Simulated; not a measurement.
# Single-point calculation, with input and output: MgO

- system: MgO (Fm-3m, 16 atoms in the cell)
- method: DFT, PBE, plane waves, PAW, no spin polarisation

The structure derives from a Materials Project entry. Figures and captions count atoms from 1; the log counts them from 0 in places.

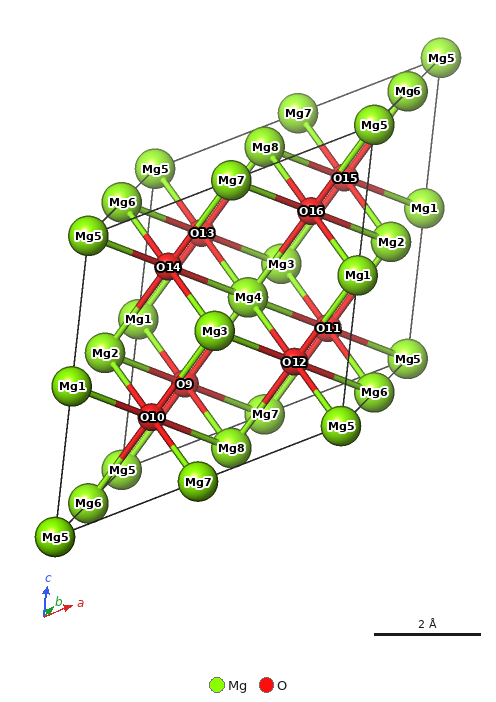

*The structure as given in the input (ball-and-stick view of the cell of the calculation, seen slightly off an axis; atoms are numbered from 1 in the order of the input).*

Near neighbours in the crystal (not all of them lie inside the picture): Mg has 6 O at 2.13 Å; O has 6 Mg at 2.13 Å.

## Input
```yaml
crystal:
  lattice:
    - [0.0, 4.2535896556, -4.2535896556]
    - [4.2535896556, 4.2535896556, 0.0]
    - [4.2535896556, 0.0, -4.2535896556]
  atoms:
    - { symbol: Mg, position: [0.0, 0.0, 0.5] }
    - { symbol: Mg, position: [0.0, 0.5, 0.5] }
    - { symbol: Mg, position: [0.5, 0.0, 0.5] }
    - { symbol: Mg, position: [0.5, 0.5, 0.5] }
    - { symbol: Mg, position: [0.0, 0.0, 1.0] }
    - { symbol: Mg, position: [0.0, 0.5, 1.0] }
    - { symbol: Mg, position: [0.5, 0.0, 1.0] }
    - { symbol: Mg, position: [0.5, 0.5, 1.0] }
    - { symbol: O, position: [0.25, 0.75, 0.25] }
    - { symbol: O, position: [0.25, 0.25, 0.25] }
    - { symbol: O, position: [0.75, 0.75, 0.25] }
    - { symbol: O, position: [0.75, 0.25, 0.25] }
    - { symbol: O, position: [0.25, 0.75, 0.75] }
    - { symbol: O, position: [0.25, 0.25, 0.75] }
    - { symbol: O, position: [0.75, 0.75, 0.75] }
    - { symbol: O, position: [0.75, 0.25, 0.75] }
basis:
  ecutwfc: 420
  xc_grid: 2
kpoints:
  mp_grid: { grid: [4, 4, 4], shift: [0.5, 0.5, 0.5] }
hamiltonian:
  xc: pbe
scf:
  occupations: { method: gaussian, width: 0.01 }
  eigensolver: { kind: davidson }
  lower_state_search: light
output:
  forces: true
  eigenvalues: true
  stress: true
```

Machine: 4 threads of Intel Xeon @ 2.70GHz, 189 GiB of memory available, shared host.

Command:
```bash
dft run input.yaml --threads 4 --pin off --max-ram 10240MiB --backend cpu --events-out ev --progress --plain --runs-dir out
```

## The program's output
```
Warning: crystal.symmetry: narrowed to the stabiliser of the k-point mesh — unitary ops 384 → 96; excluded 288 operations that carry a point of the 4×4×4 mesh (shift [0.5, 0.5, 0.5]) off the mesh (the run samples exactly the mesh kpoints.mp_grid names, as under crystal.symmetry.detect: false, and its converged state has the mesh's symmetry, not the crystal's; ε∞, the Born charges and the force constants of a linear response (`dielectric:` by the response, `phonons.method: dfpt`) are averaged over those of the crystal's operations that the state keeps within a tolerance, where `mesh_tensors`, `unaveraged_element` or `gamma_mean_max_change_ev_ang2` stands beside them; a row that `dielectric.field_direction` solves alone is averaged likewise, with nothing beside; a Γ-centred mesh of equal divisions is mapped onto itself by every operation and keeps the whole group, as does a half-shifted one under kpoints.further_shifts: images)
Engine: dft, x86_64-unknown-linux-gnu
Pseudopotentials: kind: paw
Pseudopotential: Mg, paw, valence charge 10, recommended cutoff 420 eV (normal), Mg.paw
Pseudopotential: O, paw, valence charge 6, recommended cutoff 420 eV (normal), O.paw
Functional definition: PBE
  parameter kappa = 0.804
  parameter beta = 0.06672455060314922
  exchange = pbe_x(kappa = kappa, mu = beta*pi^2/3)
  correlation = pbe_c(beta = beta)
Crystal: 16 atoms, lattice volume = 153.921 Å³
Basis set: ecut = 420 eV, 2975 PW (Γ), exchange–correlation on 90×90×90 points (8 copies of the dense FFT grid, shifted against one another)
Bands: 80, of which v1, the nominal top of the filled ones, is band 64 counted from 1 (63 counted from 0)
Symmetry: 96 space group operations
k-points: 10 of 64
Non-local potential: Mg, projectors of the file, l = 0: 3, l = 1: 2, l = 2: 1
Non-local potential: O, projectors of the file, l = 0: 2, l = 1: 2, l = 2: 1
PAW form: soft (Blöchl's): semilocal exchange-correlation on the pseudo side does not see the compensation charge
PAW one-centre angular grid: Mg, 110 points (default); XC on 64 Gauss nodes
PAW one-centre angular grid: O, 110 points (default); XC on 64 Gauss nodes
Initial density: superposition of atomic densities (neutral atoms: chi_scale 0, normalization atom), corrected by the library's trained network
Initial wavefunctions: pseudopotential atomic-orbital guess
Functional: x = pbe(κ = 0.804, μ = 0.2195149727645171), c = pbe(β = 0.06672455060314922)
SCF iter   1: F=—  HF=-19953.109400 eV  |F-HF|=—  |Δ(HF+E_count)|=         —  Δρ=5.11e-4  dr2=5.43e-5  ethr=1.77e-3  ⟨swp⟩=10.1  Hψ=4145  notcnv=0  reapply=8
preconditioner: auto → Resta (q_TF=auto, 2.646 Å⁻¹)  ε∞=3.3  [insulator: Δε(μ)=4.759 eV  Ē_g=15.632 eV  σ=0.010 eV  W_gap=1.00  n_scr=58 (ndim 8)  ℏωp=23.9 eV  f_vac=0.000  D(μ)=0.00/eV (n_scr^D=0)  ε∞_Penn≈3.3]
SCF iter   2: F=—  HF=-19953.111176 eV  |F-HF|=—  |Δ(HF+E_count)|=   1.78e-3  Δρ=2.63e-4  dr2=1.45e-5  ethr=4.25e-8  ⟨swp⟩=6.4  Hψ=3241  notcnv=0  defer=20
iter 3 solved again at ethr=4.89e-10 eV; its pass at ethr=1.13e-8 eV (dr2=6.26e-7 eV) is discarded
SCF iter   3: F=—  HF=-19953.111524 eV  |F-HF|=—  |Δ(HF+E_count)|=   3.48e-4  Δρ=2.72e-5  dr2=5.83e-7  ethr=4.89e-10  ⟨swp⟩=3.0  Hψ=3122  notcnv=0
automatic band count: iteration 3 solves 72 bands in place of 80: the levels show a gap, and the empty bands left out lie too high to hold charge; the band table lists the bands solved (type scf.n_extra_bands for more)
iter 4 did not close the SCF: its close was put off for the readings that it lacked (scf_convergence_deferred on its scf_iter line)
SCF iter   4: F=-19953.111525 eV  HF=-19953.111525 eV  |F-HF|=9.73e-8  |Δ(HF+E_count)|=   1.11e-6  Δρ=8.54e-6  dr2=5.97e-8  ethr=4.56e-10  ⟨swp⟩=3.2  Hψ=1604  notcnv=0
iter 5 did not close the SCF: its close was put off for the readings that it lacked (scf_convergence_deferred on its scf_iter line)
SCF iter   5: F=-19953.111525 eV  HF=-19953.111525 eV  |F-HF|=7.12e-9  |Δ(HF+E_count)|=   1.11e-7  Δρ=3.65e-6  dr2=1.18e-8  ethr=4.67e-11  ⟨swp⟩=3.2  Hψ=1784  notcnv=0
SCF iter   6: F=-19953.111525 eV  HF=-19953.111525 eV  |F-HF|=4.04e-10  |Δ(HF+E_count)|=  5.68e-10  Δρ=5.33e-7  dr2=2.35e-10  ethr=9.20e-12  ⟨swp⟩=3.6  Hψ=1681  notcnv=0
SCF 1 converged in 6 iterations: F = -19953.111525 eV  dr2 = 2.35e-10
  Residual-converged pass: ⟨swp⟩=2.0  Hψ=1298  notcnv=0  max |occ|·‖R‖ = 6.6e-6 eV (tolerance 6.7e-6 eV)  dr2=2.38e-10  dr2_onsite=5.33e-12  max |Δocc| = 0.0e0
  greatest PAW one-centre occupation: 1.000 electrons in one spin orbital (limit 2), on the Mg atom at site 7 (counted from 0), in its partial waves of l = 0
```

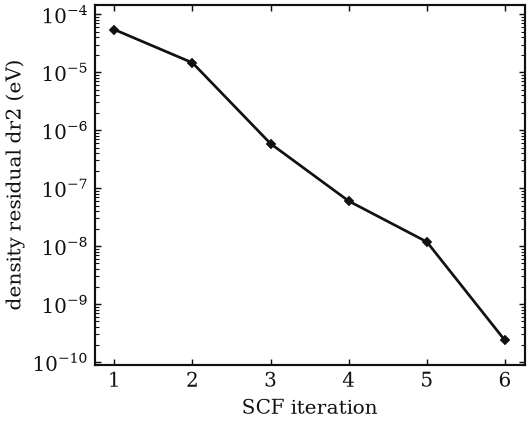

*Convergence of the self-consistent field: density residual dr2 against the SCF iteration.*

The residual falls at every step.

```
SCF converged after 6 iterations
Free energy (F): -19953.111525 eV
Harris-Foulkes:  -19953.111525 eV  (|F-HF|=4.04e-10)
Internal energy: -19953.111525 eV  (E = F + TS)
E sigma→0 (E₀):  -19953.111525 eV
Fermi energy:    10.128556 eV
--- Per-component energies (eV) ---
  E_band       = -2389.028353
  E_kinetic    = 2040.065018
  E_local      = -12967.199923  (includes V_loc(G=0)·N_el)
  E_nonlocal   = 1142.043392
  E_hartree    = 4487.533066
  E_xc         = -840.194023
  E_vxc        = -1076.545625  (∫ρ·V_xc dr)
  E_paw        = -3601.149649  (= ΣΔE_a)
  E_vpaw       = -502.477387  (= ΣTr[D̂ρ^β])
  E_aug_tail   = 0.019771  (compensation charges beyond the density's cutoff)
  E_ewald      = -10214.229177
  E_smearing   = -0.000000  (= −TS)
  E_closure    = -0.000000  (closes the sum)
  Σ components = -19953.111525   (vs F -19953.111525, Δ=0.00e0)
--- Forces (eV/Å), atoms counted from 1 ---
  atom   1  Mg     0.00000000    -0.00000000    -0.00000000
  atom   2  Mg     0.00000000    -0.00000000    -0.00000000
  atom   3  Mg     0.00000000    -0.00000000    -0.00000000
  atom   4  Mg     0.00000000    -0.00000000    -0.00000000
  atom   5  Mg     0.00000000     0.00000000    -0.00000000
  atom   6  Mg     0.00000000     0.00000000    -0.00000000
  atom   7  Mg     0.00000000    -0.00000000    -0.00000000
  atom   8  Mg     0.00000000     0.00000000    -0.00000000
  atom   9  O     -0.00000000     0.00000000     0.00000000
  atom  10  O     -0.00000000     0.00000000     0.00000000
  atom  11  O      0.00000000     0.00000000    -0.00000000
  atom  12  O     -0.00000000     0.00000000     0.00000000
  atom  13  O     -0.00000000     0.00000000     0.00000000
  atom  14  O      0.00000000    -0.00000000    -0.00000000
  atom  15  O      0.00000000    -0.00000000    -0.00000000
  atom  16  O     -0.00000000     0.00000000     0.00000000
  max |Σ_I F_I| component: 2.13e-25 eV/Å
--- Stress (GPa, compression-positive) ---
        0.022294      -0.002076       0.002076
       -0.002076       0.022294       0.002076
        0.002076       0.002076       0.022294
  P = ⅓ Tr σ = 0.0223 GPa (0.223 kbar)
--- Band table (eV; the first three rows and the last of 10) ---
  k-point 0: bands = ["-64.6260", "-64.6191", "-64.6187", "-64.6187", "-64.6187", "-64.6165", "-64.6165", "-64.6165", "-31.4257", "-31.4257", "-31.4257", "-31.4243", "-31.4145", "-31.4145", "-31.4145", "-31.3775", "-31.3775", "-31.3775", "-31.3758", "-31.3758", "-31.3758", "-31.3603", "-31.3603", "-31.3603", "-31.3593", "-31.3593", "-31.3593", "-31.3583", "-31.3583", "-31.3537", "-31.3511", "-31.3511", "-9.2894", "-8.1436", "-8.0813", "-8.0813", "-8.0813", "-7.8855", "-7.8855", "-7.8855", "3.3645", "3.3645", "3.3645", "3.4318", "3.8968", "3.8968", "3.8968", "6.3699", "6.3699", "6.3699", "6.4994", "6.4994", "6.4994", "7.0221", "7.0221", "7.0221", "7.1278", "7.1278", "7.1278", "7.1782", "7.1782", "7.5001", "7.7494", "7.7494", "12.5077", "15.4852", "15.6920", "15.6920", "15.6920", "17.0198", "17.0198", "17.0198"]
  k-point 1: bands = ["-64.6246", "-64.6201", "-64.6191", "-64.6181", "-64.6181", "-64.6171", "-64.6171", "-64.6165", "-31.4195", "-31.4195", "-31.4162", "-31.4117", "-31.4094", "-31.4094", "-31.4093", "-31.3861", "-31.3782", "-31.3782", "-31.3732", "-31.3732", "-31.3726", "-31.3703", "-31.3703", "-31.3670", "-31.3630", "-31.3624", "-31.3624", "-31.3615", "-31.3587", "-31.3577", "-31.3546", "-31.3516", "-9.0828", "-8.3460", "-8.1747", "-8.0106", "-8.0106", "-7.9666", "-7.9666", "-7.8620", "3.6698", "3.6698", "3.8215", "4.0325", "4.1227", "4.1227", "4.1626", "5.6434", "6.1893", "6.1893", "6.3388", "6.3388", "6.4717", "6.5457", "6.5457", "6.6009", "6.7987", "6.9754", "6.9754", "7.0577", "7.1850", "7.1999", "7.5189", "7.6654", "13.5730", "15.4897", "16.0805", "16.6231", "16.6231", "17.4905", "17.5199", "17.5199"]
  k-point 2: bands = ["-64.6228", "-64.6219", "-64.6183", "-64.6181", "-64.6181", "-64.6173", "-64.6171", "-64.6171", "-31.4120", "-31.4109", "-31.4109", "-31.4092", "-31.4092", "-31.4073", "-31.3941", "-31.3844", "-31.3832", "-31.3832", "-31.3821", "-31.3745", "-31.3745", "-31.3732", "-31.3693", "-31.3693", "-31.3680", "-31.3661", "-31.3659", "-31.3659", "-31.3583", "-31.3561", "-31.3543", "-31.3542", "-8.8095", "-8.6520", "-8.1140", "-8.0576", "-8.0576", "-7.9300", "-7.9245", "-7.9245", "4.0611", "4.0861", "4.0861", "4.1877", "4.1877", "4.2334", "4.9110", "5.4246", "5.6425", "5.6489", "5.6489", "6.1403", "6.1403", "6.2865", "6.6820", "6.6820", "6.8064", "6.8372", "6.8381", "6.8381", "7.2369", "7.4067", "7.4443", "7.4475", "14.5536", "14.9656", "17.0678", "17.1028", "17.1028", "17.4373", "17.6566", "17.6566"]
  k-point 9: bands = ["-64.6223", "-64.6214", "-64.6197", "-64.6181", "-64.6181", "-64.6171", "-64.6171", "-64.6169", "-31.4093", "-31.4093", "-31.4061", "-31.4061", "-31.4039", "-31.4023", "-31.3943", "-31.3934", "-31.3862", "-31.3844", "-31.3844", "-31.3781", "-31.3781", "-31.3686", "-31.3686", "-31.3672", "-31.3667", "-31.3667", "-31.3652", "-31.3641", "-31.3620", "-31.3599", "-31.3586", "-31.3532", "-8.7276", "-8.5800", "-8.3352", "-8.0769", "-8.0769", "-7.9068", "-7.9068", "-7.8799", "4.2024", "4.2024", "4.2952", "4.2952", "4.4732", "4.4775", "4.8831", "5.0280", "5.3113", "5.5328", "5.5328", "6.0474", "6.0474", "6.6416", "6.6416", "6.7275", "6.7508", "6.7508", "6.7875", "6.9902", "7.0279", "7.1407", "7.2006", "7.5038", "14.9489", "15.3829", "16.2802", "17.4925", "17.4925", "17.8432", "17.8911", "17.8911"]
```

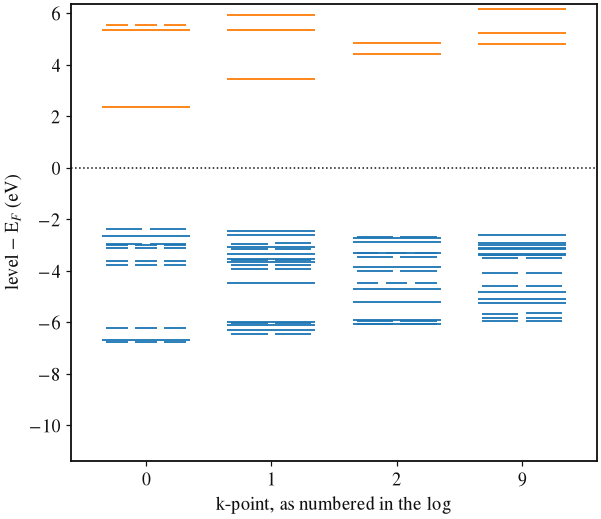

*Kohn–Sham levels near the Fermi level (dotted) at the few k-points that the log prints; levels within 0.02 eV of each other stand side by side.*

Among these points the highest filled and lowest empty levels are 4.76 eV apart, which is the gap on the mesh.

## Results in brief

- outcome: converged
- space group (tolerance 0.01 Å): Fm-3m (225)
- electrons treated: 128
- free energy: −19953.1115 eV
- Fermi energy: 10.129 eV
- gap on the k-point mesh: 4.76 eV
- pressure: 0.02 GPa
- largest force (length of the vector): under 0.001 eV/Å
- wall time: 3.6 s (CPU time 12 s)
- peak memory: 0.63 GiB

## Remarks

Settings chosen away from the usual ones: kpoints.mp_grid.shift set to [0.5, 0.5, 0.5] (from [0.0, 0.0, 0.0]); scf.eigensolver.kind set to davidson; scf.lower_state_search set to light. Warnings of the run: the k-point mesh lowers the symmetry that the run can use.
